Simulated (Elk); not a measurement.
# Which kernel shows the exciton? All-electron spectra of Ca2Sn (Fm-3m), part 2 of 2

Wanted: ε₂ and ε(0) of Ca2Sn (Fm-3m) at five levels, with cost.

Elk 11.2.3 (patched build); PBEsol with a scissors shift, linear response and BSE, all-electron APW+lo. Known limits of the many-body steps: not at the basis limit; coarse k mesh; bindings not settled in the k mesh.

So far. Step 8 (Adiabatic LDA kernel): ε(0) = 16.58, tallest peak 29.7 at 2.96 eV. Step 10 (BSE): ε(0) = 18.75, tallest peak 30.2 at 2.36 eV; lowest state 1.009 eV.

### Step 11. BSE, triplet (no exchange term)

Level of this step: Bethe-Salpeter equation on PBEsol with a scissors shift, all-electron APW+lo (Elk).

File elk.in:

```
tasks
  185
  186
  187

xctype
  22

rgkmax
  8.5

gmaxvr
  18.0

lmaxapw
  10

lmaxo
  8

nxlo
  2

lorbcnd
  .true.

autolinengy
  .true.

tshift
  .false.

ngridk
  2 2 2

vkloff
  0.05 0.15 0.25

nempty
  10

swidth
  0.00551

scissor
  0.01270

gmaxrf
  2.5

wplot
  200 100 0
  0.0 0.3691

optcomp
  1 1
  2 2
  3 3

nvbse
  4

ncbse
  4

hxbse
  .false.

sppath
  './'

avec
  0.0000000000 7.1441679311 7.1441679311
  7.1441679311 0.0000000000 7.1441679311
  7.1441679311 7.1441679311 0.0000000000

atoms
  2
  'Ca.in'
  2
  0.7500000000 0.7500000000 0.7500000000
  0.2500000000 0.2500000000 0.2500000000
  'Sn.in'
  1
  0.0000000000 0.0000000000 0.0000000000
```

Launch:

```bash
$ OMP_NUM_THREADS=4 elk > log
```

Numbers of over 12 decimals in the logs are rounded to 6 here.

What it wrote:

```text
┌─────────────────────────────────┐
│ Elk code version 11.2.3 started │
└─────────────────────────────────┘

Info(readinput): the functional depends on the density's gradient
 muffin-tin radial points multiplied by    2.00000
 (not where nrmtscf is given)

┌────────────────────┐
│ Current task : 185 │
└────────────────────┘

Info(writehmlbse): setting up BSE Hamiltonian matrix
Info(hmldbse): 1 of 8 k-points
Info(hmldbse): 2 of 8 k-points
[... further progress lines ...]

Info(writehmlbse): BSE Hamiltonian matrix written to HMLBSE.OUT

┌────────────────────┐
│ Current task : 186 │
└────────────────────┘
Info(writeevbse): diagonalising the BSE Hamiltonian matrix

Info(writeevbse):
 BSE eigenvectors and eigenvalues written to EVBSE.OUT
 BSE eigenvalues written to EIGVAL_BSE.OUT

┌────────────────────┐
│ Current task : 187 │
└────────────────────┘

Info(dielectric_bse):
 dielectric tensor written to EPSILON_BSE_ij.OUT
 for components
  i = 1, j = 1
  i = 2, j = 2
  i = 3, j = 3

┌──────────────────┐
│ Elk code stopped │
└──────────────────┘
```

Run time: 4.8 s. Hardware: 4 threads of Arm Neoverse V1, shared host; peak memory 0.28 GiB; 16 s of CPU time.

The lowest triplet lies at 0.930 eV; without spin-orbit coupling triplets are dark, so no spectrum is read.

### Step 12. BSE, no direct term

Edit elk.in of step 11 so:

```diff
@@ -65,3 +65,3 @@
 
-hxbse
+hdbse
   .false.
```

Launch:

```bash
$ OMP_NUM_THREADS=4 elk > log
```

What it wrote:

```text
┌─────────────────────────────────┐
│ Elk code version 11.2.3 started │
└─────────────────────────────────┘

Info(readinput): the functional depends on the density's gradient
 muffin-tin radial points multiplied by    2.00000
 (not where nrmtscf is given)

┌────────────────────┐
│ Current task : 185 │
└────────────────────┘

Info(writehmlbse): setting up BSE Hamiltonian matrix
Info(hmlxbse): 1 of 8 k-points
Info(hmlxbse): 2 of 8 k-points
[... further progress lines ...]

Info(writehmlbse): BSE Hamiltonian matrix written to HMLBSE.OUT

┌────────────────────┐
│ Current task : 186 │
└────────────────────┘
Info(writeevbse): diagonalising the BSE Hamiltonian matrix

Info(writeevbse):
 BSE eigenvectors and eigenvalues written to EVBSE.OUT
 BSE eigenvalues written to EIGVAL_BSE.OUT

┌────────────────────┐
│ Current task : 187 │
└────────────────────┘

Info(dielectric_bse):
 dielectric tensor written to EPSILON_BSE_ij.OUT
 for components
  i = 1, j = 1
  i = 2, j = 2
  i = 3, j = 3

┌──────────────────┐
│ Elk code stopped │
└──────────────────┘
```

The job ended after 2.9 s (4 threads; peak memory 0.3 GiB; 8.9 s of CPU time).

ε(0) = 14.60, tallest peak 30.4 at 3.21 eV; lowest state 1.255 eV.

### Step 13. BSE, fewer transitions

Edit elk.in of step 12 so:

```diff
@@ -60,9 +60,6 @@
 nvbse
-  4
+  3
 
 ncbse
-  4
-
-hdbse
-  .false.
+  3
```

Launch:

```bash
$ OMP_NUM_THREADS=4 elk > log
```

What it wrote:

```text
┌─────────────────────────────────┐
│ Elk code version 11.2.3 started │
└─────────────────────────────────┘

Info(readinput): the functional depends on the density's gradient
 muffin-tin radial points multiplied by    2.00000
 (not where nrmtscf is given)

┌────────────────────┐
│ Current task : 185 │
└────────────────────┘

Info(writehmlbse): setting up BSE Hamiltonian matrix
Info(hmlxbse): 1 of 8 k-points
Info(hmlxbse): 2 of 8 k-points
[... further progress lines ...]

Info(writehmlbse): BSE Hamiltonian matrix written to HMLBSE.OUT

┌────────────────────┐
│ Current task : 186 │
└────────────────────┘
Info(writeevbse): diagonalising the BSE Hamiltonian matrix

Info(writeevbse):
 BSE eigenvectors and eigenvalues written to EVBSE.OUT
 BSE eigenvalues written to EIGVAL_BSE.OUT

┌────────────────────┐
│ Current task : 187 │
└────────────────────┘

Info(dielectric_bse):
 dielectric tensor written to EPSILON_BSE_ij.OUT
 for components
  i = 1, j = 1
  i = 2, j = 2
  i = 3, j = 3

┌──────────────────┐
│ Elk code stopped │
└──────────────────┘
```

Run time: 4.4 s. Hardware: 4 threads; peak memory 0.29 GiB; 15 s of CPU time.

ε(0) = 18.47, tallest peak 30.2 at 2.41 eV; lowest state 1.010 eV.

### Step 14. BSE, beyond Tamm-Dancoff

Edit elk.in of step 13 so:

```diff
@@ -60,6 +60,9 @@
 nvbse
-  3
+  4
 
 ncbse
-  3
+  4
+
+bsefull
+  .true.
```

Launch:

```bash
$ OMP_NUM_THREADS=4 elk > log
```

What it wrote:

```text
┌─────────────────────────────────┐
│ Elk code version 11.2.3 started │
└─────────────────────────────────┘

Info(readinput): the functional depends on the density's gradient
 muffin-tin radial points multiplied by    2.00000
 (not where nrmtscf is given)

┌────────────────────┐
│ Current task : 185 │
└────────────────────┘

Info(writehmlbse): setting up BSE Hamiltonian matrix
Info(hmlxbse): 1 of 8 k-points
Info(hmlxbse): 2 of 8 k-points
[... further progress lines ...]

Info(writehmlbse): BSE Hamiltonian matrix written to HMLBSE.OUT

┌────────────────────┐
│ Current task : 186 │
└────────────────────┘
Info(writeevbse): diagonalising the BSE Hamiltonian matrix

Info(writeevbse):
 BSE eigenvectors and eigenvalues written to EVBSE.OUT
 BSE eigenvalues written to EIGVAL_BSE.OUT

┌────────────────────┐
│ Current task : 187 │
└────────────────────┘

Info(dielectric_bse):
 dielectric tensor written to EPSILON_BSE_ij.OUT
 for components
  i = 1, j = 1
  i = 2, j = 2
  i = 3, j = 3

┌──────────────────┐
│ Elk code stopped │
└──────────────────┘
```

It took 7.6 s on 4 threads; peak memory 0.3 GiB.

ε(0) = 19.00, tallest peak 30.5 at 2.36 eV; lowest state 1.007 eV.

### Step 15. BSE, no conduction bands

Edit elk.in of step 14 so:

```diff
@@ -63,6 +63,3 @@
 ncbse
-  4
-
-bsefull
-  .true.
+  0
```

Launch:

```bash
$ OMP_NUM_THREADS=4 elk > log
```

What it wrote:

```text
┌─────────────────────────────────┐
│ Elk code version 11.2.3 started │
└─────────────────────────────────┘

Info(readinput): the functional depends on the density's gradient
 muffin-tin radial points multiplied by    2.00000
 (not where nrmtscf is given)

┌────────────────────┐
│ Current task : 185 │
└────────────────────┘

Error(genidxbse): invalid number of valence or conduction transition states : 4 0
```

Elapsed: 0.95 s, on 4 threads; peak memory 0.2 GiB.

The run stopped with an error after 0.95 s.

The program's words: Error(genidxbse): invalid number of valence or conduction transition states : 4 0

The fault put into this input: no conduction bands.

### Step 16. The spectra together

All on the shifted 2×2×2 mesh, broadened by 0.15 eV. Times are wall times on 4 threads of Arm Neoverse V1, shared host, good to a factor of about two. BSE times leave out the screening step.

```tsv
level	ε(0)	tallest peak (eV)	height	lowest state (eV)	binding (eV)	time
independent particles	19.18	2.91	31.1	-	-	1.9 s
RPA with local fields	15.47	2.96	28.1	-	-	5.4 s
bootstrap kernel	16.09	2.96	28.2	-	-	5.8 s
adiabatic LDA kernel	16.58	2.96	29.7	-	-	11 s
BSE	18.75	2.36	30.2	1.009	0.196	5.5 s
BSE, triplet (no exchange term)	-	-	-	0.930	0.275	4.8 s
BSE, no direct term	14.60	3.21	30.4	1.255	-0.049	2.9 s
BSE, fewer transitions	18.47	2.41	30.2	1.010	0.195	4.4 s
BSE, beyond Tamm-Dancoff	19.00	2.36	30.5	1.007	0.199	7.6 s
```

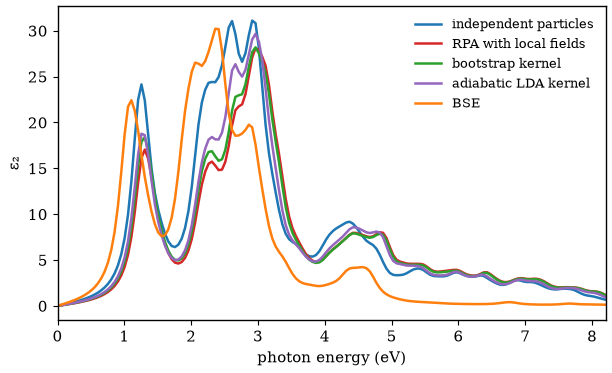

ε₂ at each level.

### Step 17. Summary of results

- PBEsol gap: 0.63 eV
- TB09 gap: 1.02 eV (loop not fully converged; the shift rests on it)
- lowest exciton, BSE: 1.01 eV (not settled in the k mesh)
- kernel nearest to BSE: independent particles

What this shows: Judged by the weight under ε₂ up to 1 eV above the direct gap, independent particles comes nearest to BSE (75 % of it); the others hold 57 % (adiabatic LDA kernel), 56 % (bootstrap kernel) and 51 % (RPA with local fields). BSE puts the lowest exciton at 1.01 eV, 0.20 eV under the least direct gap on this mesh; one mesh cell's Coulomb term is 0.28 eV, so the binding is not shown settled. Local fields lower ε(0) from 19.18 to 15.47. BSE gives 18.75 from its narrow window of bands, against 14.60 without the direct term. No kernel puts its tallest peak under the direct gap; smaller peaks under it are not judged by this test. The variant «triplet (no exchange term)» moves the lowest state by −0.079 eV. The variant «no direct term» moves the lowest state by +0.245 eV. The variant «fewer transitions» moves the lowest state by under 1 meV. The variant «beyond Tamm-Dancoff» moves the lowest state by −0.003 eV. The mesh is coarse, so peak shapes are jagged and only trends between levels carry over. The shifted mesh breaks the symmetry, so axes that should agree can differ.

[Paths, hosts, dates, memory and timing lines, banners, echoed tables and standing remarks are left out of the program output.]

[Logs are printed without paths, hosts, clocks, repeated set-up lines and the standing remarks that a program may print on its own settings, such as how far it seeks lower states.]

[Runs of the session that timed out or met a known fault of the program may be left out.]

[Hosts, paths, dates, database ids (printed as entryN), source tags and the programs' standing remarks are cut or masked in the printed files.]
